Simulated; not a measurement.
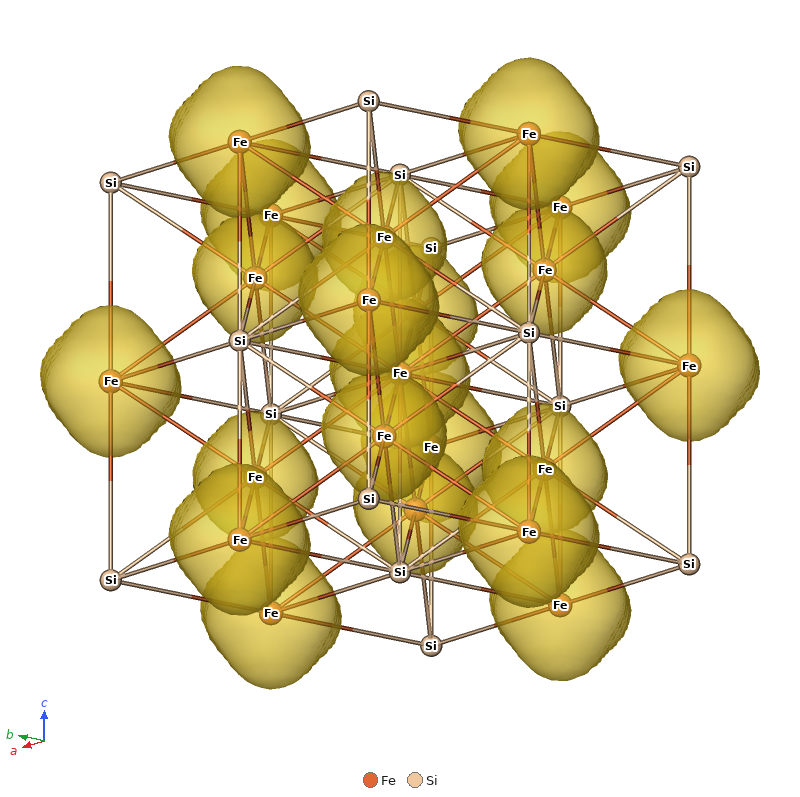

Figure. Fe3Si. Isosurface of the spin density at +0.08 e/Å³ (yellow), seen at an oblique angle. Sticks mark near contacts.

Space group Fm-3m; a structure from a database of computed crystals, not necessarily the ambient phase; spin-polarised.

Level of theory: DFT PBE, scalar-relativistic, plane waves, PAW.

In a PAW calculation such maps are meaningful between the atoms, not at the nuclei.

> Which atoms carry the moments, and with what signs?

The spin density sits on Fe: +2.5 μB (×4) and +1.3 μB (×8) in one cell of 16 atoms, with smaller moments on Si (up to −0.06 μB): parallel moments (a ferromagnetic arrangement) in this solution. The cell of the calculation (8 atoms) carries 9.9 μB of net spin moment.

The PBE cell relaxation behind this (8 atoms in its input) took 2.9 min (wall time) on one thread of Intel Xeon Platinum 8259CL (Skylake/Cascade Lake), with a peak memory of 0.85 GiB. The host was shared with other jobs. The program was a development build.
